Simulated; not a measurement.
# P vacancy in NaP: how the atoms around it move

A P vacancy in NaP, a crystal with space group P2₁2₁2₁: charge state −1, in a supercell of 63 atoms. The atoms were relaxed with PBEsol.

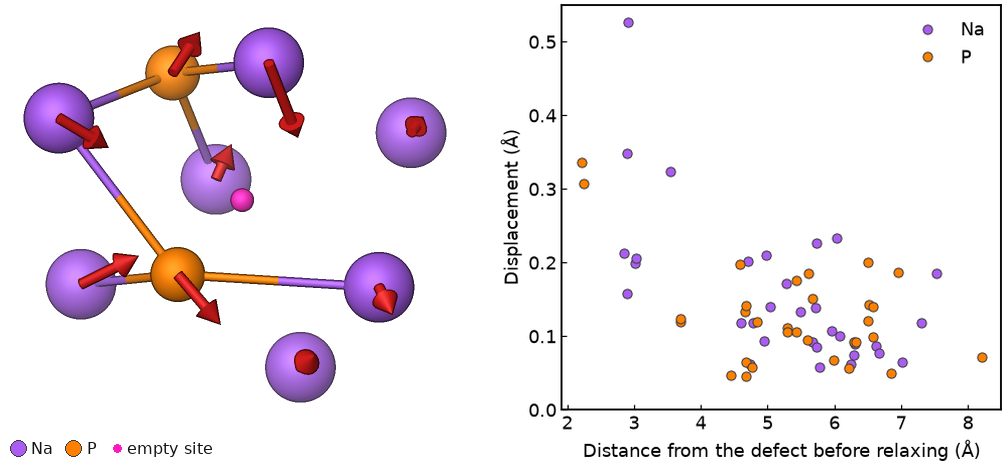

Left: the surroundings of the defect before relaxing, with arrows 3 times as long as the displacements. Right: how far each atom moves.

The nearest neighbours of the empty site are two P. Their distance from it grows from 2.24 to 2.37 Å on average. Most of their motion is sideways. One Na from farther out comes as near as that, 2.44 Å away. The largest displacement is 0.53 Å; beyond 5.6 Å, half the shortest distance between a defect and its periodic image, no atom moves by more than 0.24 Å.

Cost of the run (relaxation of atoms, PBEsol, Na32P31, 63 atoms, charge -1, k-mesh 1×1×1, cutoff 420 eV): 49 s of wall time on 4 threads of Arm Neoverse V2, shared host.
